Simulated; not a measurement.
# Ga2O3 (C2/m): the host for defect calculations, part 2 of 2

Before any defect goes in: Ga2O3 (C2/m) at rest, and how it screens a charge.

Plane-wave PAW DFT, r2SCAN; relaxation of the host's cell and atoms; PAW set soft_1 (the session's first sound run).

So far. Step 3 (Dielectric tensors of the host): The principal values of the electronic dielectric tensor are 4.07, 4.18 and 4.18. The principal values of the static dielectric tensor are 10.77, 10.83 and 13.87.

## Step 4: Defect free supercell relaxed in its symmetry

This step: plane-wave PAW DFT, r2SCAN; relaxation of the defect-free supercell in its symmetry; PAW set soft_1.

System of this step: Ga2O3 (C2/m). The cell holds 120 atoms: 48 Ga and 72 O. Its edges and angles: a = 12.253 Å, b = 9.117 Å, c = 11.616 Å, α = 90.0°, β = 103.8°, γ = 90.0°.

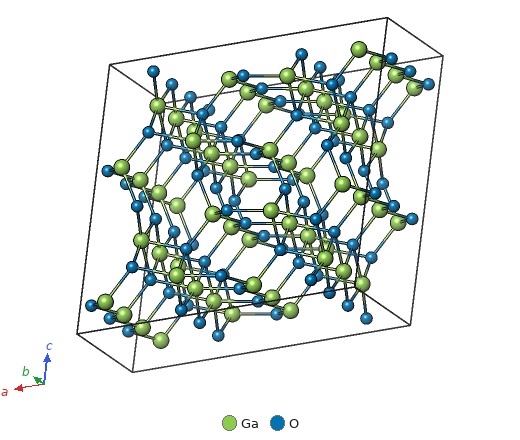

The cell of this step (gallium green, oxygen blue). Some periodic images of atoms are drawn too.

Input file pristine.symmetric/input.yaml:

```yaml
crystal:
  lattice:
    - [12.2531908311, 0.0, -0.0052300931]
    - [0.0, 9.1168828725, 0.0]
    - [-2.7669245884, 0.0, 11.2819048424]
  atoms:
    - { symbol: Ga, position: [0.3412914738, 0.0, 0.3427727843] }
    - { symbol: Ga, position: [0.8412914738, 0.1666666667, 0.3427727843] }
    - { symbol: Ga, position: [0.1587085262, 0.1666666667, 0.1572272157] }
    - { symbol: Ga, position: [0.6587085262, 0.0, 0.1572272157] }
    - { symbol: Ga, position: [0.4094760976, 0.1666666667, 0.102596351] }
    - { symbol: Ga, position: [0.9094760976, 0.0, 0.102596351] }
    - { symbol: Ga, position: [0.0905239024, 0.0, 0.397403649] }
    - { symbol: Ga, position: [0.5905239024, 0.1666666667, 0.397403649] }
    - { symbol: O, position: [0.0037459962, 0.1666666667, 0.3719018472] }
    - { symbol: O, position: [0.5037459962, 0.0, 0.3719018472] }
    - { symbol: O, position: [0.4962540038, 0.0, 0.1280981528] }
    - { symbol: O, position: [0.9962540038, 0.1666666667, 0.1280981528] }
    - { symbol: O, position: [0.3266685284, 0.1666666667, 0.2182381241] }
    - { symbol: O, position: [0.8266685284, 0.0, 0.2182381241] }
    - { symbol: O, position: [0.1733314716, 0.0, 0.2817618759] }
    - { symbol: O, position: [0.6733314716, 0.1666666667, 0.2817618759] }
    - { symbol: O, position: [0.1641900411, 0.0, 0.054559231] }
    - { symbol: O, position: [0.6641900411, 0.1666666667, 0.054559231] }
    - { symbol: O, position: [0.3358099589, 0.1666666667, 0.445440769] }
    - { symbol: O, position: [0.8358099589, 0.0, 0.445440769] }
    - { symbol: Ga, position: [0.3412914738, 0.0, 0.8427727843] }
    - { symbol: Ga, position: [0.8412914738, 0.1666666667, 0.8427727843] }
    - { symbol: Ga, position: [0.1587085262, 0.1666666667, 0.6572272157] }
    - { symbol: Ga, position: [0.6587085262, 0.0, 0.6572272157] }
    - { symbol: Ga, position: [0.4094760976, 0.1666666667, 0.602596351] }
    - { symbol: Ga, position: [0.9094760976, 0.0, 0.602596351] }
    - { symbol: Ga, position: [0.0905239024, 0.0, 0.897403649] }
    - { symbol: Ga, position: [0.5905239024, 0.1666666667, 0.897403649] }
    - { symbol: O, position: [0.0037459962, 0.1666666667, 0.8719018472] }
    - { symbol: O, position: [0.5037459962, 0.0, 0.8719018472] }
[... 84 atom lines left out ...]
    - { symbol: O, position: [0.1733314716, 0.6666666667, 0.7817618759] }
    - { symbol: O, position: [0.6733314716, 0.8333333333, 0.7817618759] }
    - { symbol: O, position: [0.1641900411, 0.6666666667, 0.554559231] }
    - { symbol: O, position: [0.6641900411, 0.8333333333, 0.554559231] }
    - { symbol: O, position: [0.3358099589, 0.8333333333, 0.945440769] }
    - { symbol: O, position: [0.8358099589, 0.6666666667, 0.945440769] }
basis:
  ecutwfc: 500
  xc_grid: 2
hamiltonian:
  xc: r2scan
  pseudopotentials: { kind: paw, paw: { folder: soft_1 } }
kpoints:
  mp_grid: { grid: [1, 1, 1] }
scf:
  occupations: { method: fermi_dirac, width: 0.01 }
  max_iter: 100
  lower_state_search: "off"
output:
  forces: true
relax:
  f_tol: 0.015
  max_steps: 60
  escape_saddle: false
checkpoint:
  write: "../pristine.symmetric.run"
  compress: false
  write_wavefunctions: false
  write_every: 100000
```

Command:

```bash
$ dft run input.yaml --threads 32 --pin off --max-ram 84787MiB --backend cuda --events-out ev --progress --plain --runs-dir out --max-vram 78GiB
```

Numbers of over 12 decimals in the logs are rounded to 6 here.

Log:

```text
[...]
Crystal: 120 atoms, lattice volume = 1260.180 Å³
Basis set: ecut = 500 eV, 32007 PW (Γ), exchange–correlation on 180×144×180 points (8 copies of the dense FFT grid, shifted against one another)
Bands: 648, of which v1, the nominal top of the filled ones, is band 528 counted from 1 (527 counted from 0)
Symmetry: 48 space group operations
[...]
k-points: 1
[...]
SCF iter   1: F=-222908.696957 eV  HF=-222958.150450 eV  |Δ(HF+E_count)|=         —  Δρ=1.32e-1  dr2=1.06e2  dr2_τ=7.99e0  Hψ=2439
[...]
SCF iter   4: F=-222932.849305 eV  HF=-222932.754993 eV  |Δ(HF+E_count)|=   7.00e-1  Δρ=4.76e-3  dr2=1.94e-1  dr2_τ=1.20e-2  Hψ=1002
[...]
SCF iter   9: F=-222932.911564 eV  HF=-222932.911565 eV  |Δ(HF+E_count)|=   1.61e-7  Δρ=1.26e-5  dr2=1.44e-6  dr2_τ=1.17e-7  Hψ=2138
SCF 1 converged in 9 iterations: F = -222932.911564 eV  dr2 = 1.44e-6
[...]
relax step   1: F+E_penalty+E_count = -222932.91156429 eV  Δ(F+E_penalty+E_count) = +0.000e0 eV  max|allowed force component| = 2.315e-2 eV/Å  Δτ_max = 0.0000 Å  (9 SCF iters, dr2 threshold 5.63e-6 eV, accepted)
[...]
relax step   2: F+E_penalty+E_count = -222932.91276232 eV  Δ(F+E_penalty+E_count) = -1.198e-3 eV  max|allowed force component| = 1.579e-2 eV/Å  Δτ_max = 0.0021 Å  (6 SCF iters, accepted)
[...]
SCF iter   1: F=-222932.910872 eV  HF=-222932.910553 eV  |Δ(HF+E_count)|=         —  Δρ=3.32e-4  dr2=5.00e-4  dr2_τ=9.15e-3  Hψ=1251
[...]
SCF iter   2: F=-222932.909640 eV  HF=-222932.909658 eV  |Δ(HF+E_count)|=   8.95e-4  Δρ=1.67e-4  dr2=1.58e-4  dr2_τ=1.04e-5  Hψ=1243
[...]
SCF iter   6: F=-222932.913555 eV  HF=-222932.913556 eV  |Δ(HF+E_count)|=   1.42e-7  Δρ=1.61e-6  dr2=2.60e-8  dr2_τ=1.61e-9  Hψ=1906
SCF 3 converged in 6 iterations: F = -222932.913555 eV  dr2 = 2.60e-8
relax step   3: F+E_penalty+E_count = -222932.91355549 eV  Δ(F+E_penalty+E_count) = -7.932e-4 eV  max|allowed force component| = 6.292e-3 eV/Å  Δτ_max = 0.0023 Å  (6 SCF iters, accepted)
[...]
SCF iter   1: F=-222932.913555 eV  HF=-222932.913555 eV  |Δ(HF+E_count)|=         —  Δρ=1.61e-6  dr2=2.60e-8  dr2_τ=1.61e-9  Hψ=2567
[...]
SCF iter   2: F=-222932.913555 eV  HF=-222932.913555 eV  |Δ(HF+E_count)|=   5.47e-9  Δρ=6.51e-7  dr2=7.08e-9  dr2_τ=3.89e-10  Hψ=1680
SCF 4 converged in 2 iterations: F = -222932.913555 eV  dr2 = 7.08e-9
SCF converged after 2 iterations
Free energy (F): -222932.913555 eV
[...]
Internal energy: -222932.913555 eV  (E = F + TS)
E sigma→0 (E₀):  -222932.913555 eV
Fermi energy:    9.187107 eV
[...]
--- Forces (eV/Å), atoms counted from 1 ---
  atom   1  Ga    -0.00575980    -0.00000000     0.00432374
  atom   2  Ga    -0.00575980    -0.00000000     0.00432374
  atom   3  Ga     0.00575980     0.00000000    -0.00432374
  atom   4  Ga     0.00575980     0.00000000    -0.00432374
  atom   5  Ga     0.00285578    -0.00000000     0.00030661
  atom   6  Ga     0.00285578     0.00000000     0.00030661
  [... 114 more lines of this table ...]
  max |Σ_I F_I| component: 7.81e-18 eV/Å
--- Relaxed structure (3 steps of the walk, 3 accepted, 0 SCFs on fresh bases) ---
  F+E_penalty+E_count = -222932.91355549 eV   max|allowed force component| = 6.292e-3 eV/Å
  atoms:
    - { symbol: Ga, position: [0.341344, 0, 0.342737] }
    - { symbol: Ga, position: [0.841344, 0.166667, 0.342737] }
    - { symbol: Ga, position: [0.158656, 0.166667, 0.157263] }
    - { symbol: Ga, position: [0.658656, 0, 0.157263] }
    - { symbol: Ga, position: [0.409527, 0.166667, 0.102585] }
    - { symbol: Ga, position: [0.909527, 0, 0.102585] }
  [... 114 more lines of this table ...]
```

It took 4.1 s on 1 × NVIDIA GB200 with 32 threads of Arm Neoverse V2, shared host; peak memory 1.4 GiB.

Hardly anything moved in the relaxation; the energy changed by under 0.2 meV an atom.

## Step 5: Defect free supercell relaxed from displaced atoms

This step: plane-wave PAW DFT, r2SCAN; relaxation of the defect-free supercell from random displacements, a test of the host's stability; PAW set soft_1.

pristine.rattled/input.yaml, as its differences from pristine.symmetric/input.yaml of step 4:

```diff
@@ -59,6 +59,6 @@
   f_tol: 0.015
-  max_steps: 60
-  escape_saddle: false
+  max_steps: 120
+  random_displacement: { amplitude: 0.06, seed: 8372 }
 checkpoint:
-  write: "../pristine.symmetric.run"
+  write: "../pristine.rattled.run"
   compress: false
```

Log:

```text
[...]
Crystal: 120 atoms, lattice volume = 1260.180 Å³
Basis set: ecut = 500 eV, 32007 PW (Γ), exchange–correlation on 180×144×180 points (8 copies of the dense FFT grid, shifted against one another)
Bands: 648, of which v1, the nominal top of the filled ones, is band 528 counted from 1 (527 counted from 0)
Symmetry: 1 space group operations
k-points: 1
[...]
SCF iter   1: F=-222904.583442 eV  HF=-222954.570745 eV  |Δ(HF+E_count)|=         —  Δρ=1.32e-1  dr2=1.07e2  dr2_τ=8.10e0  Hψ=2439
[...]
SCF iter   3: F=-222928.077276 eV  HF=-222929.758654 eV  |Δ(HF+E_count)|=    3.52e0  Δρ=1.67e-2  dr2=2.42e0  dr2_τ=1.09e-1  Hψ=1009
[...]
SCF 1 converged in 9 iterations: F = -222929.224534 eV  dr2 = 1.62e-6
[...]
relax step   1: F+E_penalty+E_count = -222929.22453435 eV  Δ(F+E_penalty+E_count) = +0.000e0 eV  max|allowed force component| = 2.331e0 eV/Å  Δτ_max = 0.0000 Å  (9 SCF iters, dr2 threshold 5.63e-6 eV, accepted)
[...]
relax step   2: F+E_penalty+E_count = -222931.79110426 eV  Δ(F+E_penalty+E_count) = -2.567e0 eV  max|allowed force component| = 1.416e0 eV/Å  Δτ_max = 0.0746 Å  (6 SCF iters, dr2 threshold 1.00e-4 eV, accepted)
relax step   3: F+E_penalty+E_count = -222932.91227674 eV  Δ(F+E_penalty+E_count) = -1.121e0 eV  max|allowed force component| = 2.479e-2 eV/Å  Δτ_max = 0.0568 Å  (6 SCF iters, dr2 threshold 1.00e-4 eV, accepted)
relax step   4: F+E_penalty+E_count = -222932.91230589 eV  Δ(F+E_penalty+E_count) = -2.915e-5 eV  max|allowed force component| = 2.476e-2 eV/Å  Δτ_max = 0.0000 Å  (5 SCF iters, accepted)
[...]
SCF iter   2: F=-222932.909111 eV  HF=-222932.909269 eV  |Δ(HF+E_count)|=   1.11e-3  Δρ=4.75e-4  dr2=9.17e-4  dr2_τ=3.06e-5  Hψ=1212
[...]
SCF iter   7: F=-222932.913705 eV  HF=-222932.913705 eV  |Δ(HF+E_count)|=   8.48e-8  Δρ=2.70e-6  dr2=7.35e-8  dr2_τ=3.59e-9  Hψ=1911
SCF 5 converged in 7 iterations: F = -222932.913705 eV  dr2 = 7.35e-8
relax step   5: F+E_penalty+E_count = -222932.91370484 eV  Δ(F+E_penalty+E_count) = -1.399e-3 eV  max|allowed force component| = 1.643e-3 eV/Å  Δτ_max = 0.0068 Å  (7 SCF iters, accepted)
[...]
SCF iter   1: F=-222932.913705 eV  HF=-222932.913705 eV  |Δ(HF+E_count)|=         —  Δρ=2.70e-6  dr2=7.35e-8  dr2_τ=3.60e-9  Hψ=2571
[...]
SCF iter   2: F=-222932.913705 eV  HF=-222932.913705 eV  |Δ(HF+E_count)|=   8.82e-9  Δρ=1.35e-6  dr2=2.09e-8  dr2_τ=7.02e-10  Hψ=1661
SCF 6 converged in 2 iterations: F = -222932.913705 eV  dr2 = 2.09e-8
SCF converged after 2 iterations
Free energy (F): -222932.913705 eV
[...]
Internal energy: -222932.913705 eV  (E = F + TS)
E sigma→0 (E₀):  -222932.913705 eV
Fermi energy:    9.187228 eV
[...]
--- Forces (eV/Å), atoms counted from 1 ---
  atom   1  Ga    -0.00049050     0.00007690     0.00077578
  atom   2  Ga    -0.00082038    -0.00049376     0.00050318
  atom   3  Ga     0.00064534    -0.00016141    -0.00024303
  atom   4  Ga    -0.00022325     0.00063873    -0.00026035
  atom   5  Ga    -0.00004573     0.00002423     0.00017789
  atom   6  Ga    -0.00004943     0.00050533    -0.00064260
  [... 114 more lines of this table ...]
  max |Σ_I F_I| component: 4.40e-3 eV/Å
--- Relaxed structure (5 steps of the walk, 5 accepted, 0 SCFs on fresh bases) ---
  F+E_penalty+E_count = -222932.91370484 eV   max|allowed force component| = 1.643e-3 eV/Å
  atoms:
    - { symbol: Ga, position: [0.340828, 4.98473466493525e-5, 0.342394] }
    - { symbol: Ga, position: [0.840835, 0.166725, 0.342417] }
    - { symbol: Ga, position: [0.158272, 0.166707, 0.156784] }
    - { symbol: Ga, position: [0.658276, 4.335098866437374e-5, 0.156801] }
    - { symbol: Ga, position: [0.409147, 0.166713, 0.102240] }
    - { symbol: Ga, position: [0.909146, 3.263224072815219e-5, 0.102253] }
  [... 114 more lines of this table ...]
```

The job ended after 6.2 s (1 × NVIDIA GB200 with 32 threads; peak memory 1.3 GiB; 18 s of CPU time).

The steps of the relaxation:

| step | energy less that of the first step (eV) | largest force component (eV/Å) |
| --- | --- | --- |
| 1 | 0.0000 | 2.3312 |
| 2 | -2.5666 | 1.4164 |
| 3 | -3.6877 | 0.0248 |
| 4 | -3.6878 | 0.0248 |
| 5 | -3.6892 | 0.0016 |

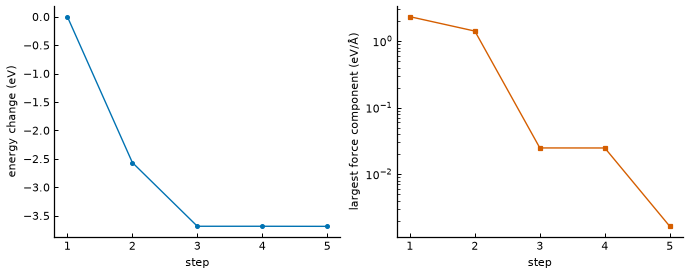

Energy and largest force along the relaxation.

The relaxation ends 31 meV an atom lower than the displaced start, with a largest force component of 0.0016 eV/Å.

## Step 6: Host on a dense mesh

This step: plane-wave PAW DFT, r2SCAN; single point of the defect-free host, a test of the k-point sampling; PAW set soft_1.

System of this step: Ga2O3 (C2/m). Symmetry: C2/m, No. 12, monoclinic system. Conventional cell: a = 12.253 Å, b = 3.039 Å, c = 5.808 Å, α = 90.00°, β = 103.80°, γ = 90.00°. Ga has 6 O at 1.94 to 2.08 Å nearest. Nearest to Ga lie 4 O at 1.83 to 1.87 Å. O has 3 Ga at 1.84 to 1.94 Å nearest. Nearest to O lie 4 Ga at 1.87 to 2.08 Å. Nearest to O lie 3 Ga at 1.83 to 1.94 Å. Farther neighbours and most contacts between anions are not listed.

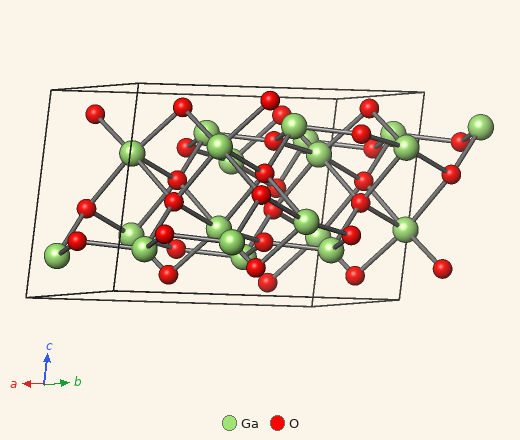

The cell of this step (gallium green, oxygen red). 1×2×1 conventional cells are drawn. Some periodic images of atoms are drawn too.

Input file dense/input.yaml:

```yaml
crystal:
  lattice:
    - [6.1265954155, -1.5194804787, -0.0026150466]
    - [6.1265954155, 1.5194804787, -0.0026150466]
    - [-1.3834622942, 0.0, 5.6409524212]
  atoms:
    - { symbol: Ga, position: [0.3412914738, 0.3412914738, 0.6855455686] }
    - { symbol: Ga, position: [0.6587085262, 0.6587085262, 0.3144544314] }
    - { symbol: Ga, position: [0.9094760976, 0.9094760976, 0.2051927019] }
    - { symbol: Ga, position: [0.0905239024, 0.0905239024, 0.7948072981] }
    - { symbol: O, position: [0.5037459962, 0.5037459962, 0.7438036944] }
    - { symbol: O, position: [0.4962540038, 0.4962540038, 0.2561963056] }
    - { symbol: O, position: [0.8266685284, 0.8266685284, 0.4364762482] }
    - { symbol: O, position: [0.1733314716, 0.1733314716, 0.5635237518] }
    - { symbol: O, position: [0.1641900411, 0.1641900411, 0.1091184621] }
    - { symbol: O, position: [0.8358099589, 0.8358099589, 0.8908815379] }
basis:
  ecutwfc: 500
  xc_grid: 2
hamiltonian:
  xc: r2scan
  pseudopotentials: { kind: paw, paw: { folder: soft_1 } }
kpoints:
  mp_grid: { grid: [9, 9, 5] }
scf:
  occupations: { method: fermi_dirac, width: 0.01 }
  max_iter: 100
  lower_state_search: "off"
checkpoint:
  write: "../dense.run"
  compress: false
  write_wavefunctions: false
  write_every: 100000
```

Log:

```text
[...]
device memory: the entry about to start is reckoned to put 11.0 GiB on a device that reports 167.0 GiB free (of which the cap on the GPU budget leaves the run 78.0 GiB)
GPU FFT provider: cuFFT
GPU libraries: cuBLAS 13.8.1, cuFFT 12.4.0, cuSOLVER 12.3.2
GPU matrix products: emulated (plane waves: as basis.precision tells), large ones in fixed point in workspaces of 1.00 GiB
Crystal: 10 atoms, lattice volume = 105.015 Å³
Basis set: ecut = 500 eV, 2667 PW (Γ), FFT grids on a1−a2, a2, a3, exchange–correlation on 48×96×90 points (8 copies of the dense FFT grid, shifted against one another)
Bands: 54, of which v1, the nominal top of the filled ones, is band 44 counted from 1 (43 counted from 0)
Symmetry: 4 space group operations
[...]
k-points: 115 of 405
[...]
GPU buffer pool allocated for 51840 grid points (all kernels)
GPU transforms: local potential: pruned to the plane-wave sphere, on 24×45×45; band sums: pruned to the plane-wave sphere, on 24×48×45
[...]
SCF iter   1: F=-18575.891861 eV  HF=-18579.957279 eV  |Δ(HF+E_count)|=         —  Δρ=1.31e-1  dr2=8.72e0  dr2_τ=6.54e-1  Hψ=22151
[...]
SCF iter  10: F=-18577.871086 eV  HF=-18577.871086 eV  |Δ(HF+E_count)|=   2.53e-8  Δρ=6.68e-6  dr2=3.19e-8  dr2_τ=2.63e-9  Hψ=14499
SCF 1 converged in 10 iterations: F = -18577.871086 eV  dr2 = 3.19e-8
[...]
SCF converged after 10 iterations
Free energy (F): -18577.871086 eV
[...]
Internal energy: -18577.871086 eV  (E = F + TS)
E sigma→0 (E₀):  -18577.871086 eV
Fermi energy:    9.184432 eV
[...]
```

Elapsed: 1.8 s, on 1 × NVIDIA GB200 with 32 threads; peak memory 0.92 GiB.

## Step 7: Defect free supercell at the zone centre

System of this step: Ga2O3 (C2/m). The cell holds 120 atoms: 48 Ga and 72 O. Its edges and angles: a = 12.253 Å, b = 9.117 Å, c = 11.616 Å, α = 90.0°, β = 103.8°, γ = 90.0°.

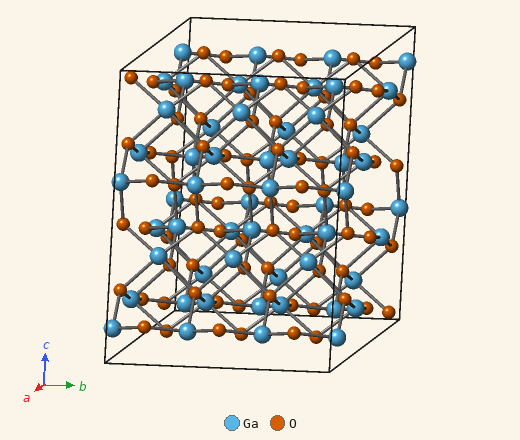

The cell of this step (gallium blue, oxygen orange). Some periodic images of atoms are drawn too.

pristine.sampling_gamma/input.yaml, as its differences from pristine.rattled/input.yaml of step 5:

```diff
@@ -55,10 +55,4 @@
   lower_state_search: "off"
-output:
-  forces: true
-relax:
-  f_tol: 0.015
-  max_steps: 120
-  random_displacement: { amplitude: 0.06, seed: 8372 }
 checkpoint:
-  write: "../pristine.rattled.run"
+  write: "../pristine.sampling_gamma.run"
   compress: false
```

Log:

```text
[...]
GPU FFT provider: cuFFT
GPU libraries: cuBLAS 13.8.1, cuFFT 12.4.0, cuSOLVER 12.3.2
[...]
Crystal: 120 atoms, lattice volume = 1260.180 Å³
Basis set: ecut = 500 eV, 32007 PW (Γ), exchange–correlation on 180×144×180 points (8 copies of the dense FFT grid, shifted against one another)
Bands: 648, of which v1, the nominal top of the filled ones, is band 528 counted from 1 (527 counted from 0)
Symmetry: 48 space group operations
[...]
k-points: 1
[...]
GPU buffer pool allocated for 583200 grid points (all kernels)
GPU transforms: local potential and band sums: pruned to the plane-wave sphere, on 90×72×90
[...]
SCF iter   1: F=-222908.696953 eV  HF=-222958.150455 eV  |Δ(HF+E_count)|=         —  Δρ=1.32e-1  dr2=1.06e2  dr2_τ=7.99e0  Hψ=2439
[...]
SCF iter  11: F=-222932.911565 eV  HF=-222932.911565 eV  |Δ(HF+E_count)|=   2.53e-7  Δρ=2.34e-6  dr2=5.34e-8  dr2_τ=5.23e-9  Hψ=1679
SCF 1 converged in 11 iterations: F = -222932.911565 eV  dr2 = 5.34e-8
[...]
SCF converged after 11 iterations
Free energy (F): -222932.911565 eV
[...]
Internal energy: -222932.911565 eV  (E = F + TS)
E sigma→0 (E₀):  -222932.911565 eV
Fermi energy:    9.186036 eV
[...]
```

Elapsed: 1.9 s, on 1 × NVIDIA GB200 with 32 threads; peak memory 1.2 GiB; 4.2 s of CPU time.

## Step 8: Defect free supercell at the quarter point

The supercell is run at one point off the zone centre, to see how far that sampling misses the dense mesh.

pristine.sampling_quarter/input.yaml, as its differences from pristine.sampling_gamma/input.yaml of step 7:

```diff
@@ -50,3 +50,3 @@
 kpoints:
-  mp_grid: { grid: [1, 1, 1] }
+  mp_grid: { grid: [1, 1, 1], shift: [0.25, 0.25, 0.25] }
 scf:
@@ -56,3 +56,3 @@
 checkpoint:
-  write: "../pristine.sampling_gamma.run"
+  write: "../pristine.sampling_quarter.run"
   compress: false
```

Log:

```text
[...]
GPU FFT provider: cuFFT
GPU libraries: cuBLAS 13.8.1, cuFFT 12.4.0, cuSOLVER 12.3.2
[...]
Crystal: 120 atoms, lattice volume = 1260.180 Å³
Basis set: ecut = 500 eV, 32007 PW (Γ), exchange–correlation on 180×144×180 points (8 copies of the dense FFT grid, shifted against one another)
Bands: 648, of which v1, the nominal top of the filled ones, is band 528 counted from 1 (527 counted from 0)
Symmetry: 24 space group operations
k-points: 1
[...]
GPU buffer pool allocated for 583200 grid points (all kernels)
[...]
SCF iter   1: F=-222910.753962 eV  HF=-222959.488676 eV  |Δ(HF+E_count)|=         —  Δρ=1.31e-1  dr2=1.05e2  dr2_τ=7.83e0  Hψ=2175
[...]
SCF iter  11: F=-222934.473107 eV  HF=-222934.473107 eV  |Δ(HF+E_count)|=   2.10e-7  Δρ=2.36e-6  dr2=5.37e-8  dr2_τ=5.49e-9  Hψ=1637
SCF 1 converged in 11 iterations: F = -222934.473107 eV  dr2 = 5.37e-8
[...]
SCF converged after 11 iterations
Free energy (F): -222934.473107 eV
[...]
Internal energy: -222934.473107 eV  (E = F + TS)
E sigma→0 (E₀):  -222934.473107 eV
Fermi energy:    9.592186 eV
[...]
```

Wall time 2 s (1 × NVIDIA GB200 with 32 threads); peak memory 1.4 GiB.

## Step 9: Summary of results

| Quantity | Value |
| --- | --- |
| primitive cell vectors, lengths | 6.312, 6.312, 5.808 Å |
| electronic dielectric constant | principal values (4.07, 4.18, 4.18) |
| static dielectric constant | principal values (10.77, 10.83, 13.87) |
| gap on the k-mesh of the response run (PBEsol) | 2.29 eV |
| supercell relaxed in its symmetry less the displaced and relaxed one | 0.000 eV |
| energy an atom at the zone centre alone less that on the dense mesh | 0.013 eV |
| energy an atom at one point at (¼, ¼, ¼) less that on the dense mesh | 0.000 eV |

Step 5: The energy fell by 3.689 eV from the randomly displaced start; the atoms end within 0.005 Å of the sites as typed, once the mean shift is taken out. The displaced cell ends within 0.01 eV of the symmetric one relaxed in its symmetry, so no lower structure shows in this supercell. The k-mesh can miss the band edges, so this gap is an upper bound at this level. All at zero temperature.

[Logs are printed without paths, hosts, clocks, repeated set-up lines and the standing remarks that a program may print on its own settings, such as how far it seeks lower states.]

[Hosts, paths, dates, database ids (printed as entryN), source tags and the programs' standing remarks are cut or masked in the printed files.]

[Runs of the host that timed out are not shown.]

[For some hosts the program warned that the k-mesh of the response run may be too coarse for force constants and the static dielectric constant; such warnings are not always shown.]

[The program warned that the k-mesh of a response run behind this text may be too coarse: force constants, and the static dielectric constant and all else formed from them, are not shown converged.]
